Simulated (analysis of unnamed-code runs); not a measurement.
# Polaron hop: electron on Fe in RbFeF₄

In RbFeF₄ (P4/mmm) one electron was added, which traps itself on an Fe atom with the lattice distorted round it. The picture follows the energy (PBEsol+U, 48 atoms) while all atoms move in a straight line from the structure with the electron on one atom to that with it on another, 3.9 Å away, keeping the lowest state found at each point.

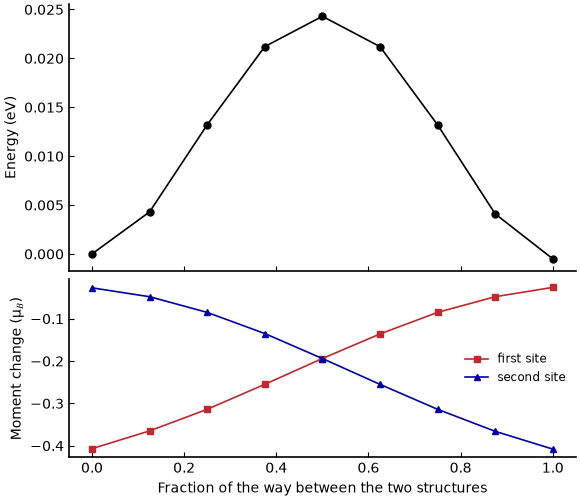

The energy rises to 0.02 eV halfway, and both ends are alike. At the start the electron sits on the first Fe atom, whose moment differs from that in the host by −0.41 μB; at the end it sits on the second. At the top both atoms share it (−0.19 and −0.19 μB). The host's moments were all set parallel; with another order the hop can cost something else. The straight line between the structures isn't the lowest path, and only a few of its points were run, so this is a rough figure for the barrier. Both the trapping and the barrier depend on the U that was chosen. The host's structure is taken as given; whether RbFeF₄ has it at room conditions isn't tested.

Values given without a source come from calculations.

Wall times in the study that this comes from, which may hold more runs than are used here (PBEsol+U, spin-polarised, RbFeF4, cutoff 420 eV), all on 4 threads of Intel Xeon 6975P-C (Granite Rapids), shared host:

| run | atoms | charge | k-mesh | runs | wall time |
| --- | --- | --- | --- | --- | --- |
| cell relaxation | 6 | 0 | 7×7×5 | 1 | 13 s |
| relaxation of atoms | 48 | 0 | 1×1×1 | 1 | 78 s |
| relaxation of atoms | 48 | -1 | 1×1×1 | 2 | 46 to 49 s each |
| SCF, from a saved state | 48 | -1 | 1×1×1 | 10 | 12 to 15 s each |
| SCF | 48 | -1 | 1×1×1 | 1 | 18 s |

Each time is that of one step. Some steps read the files of earlier runs, which need not all be listed here.
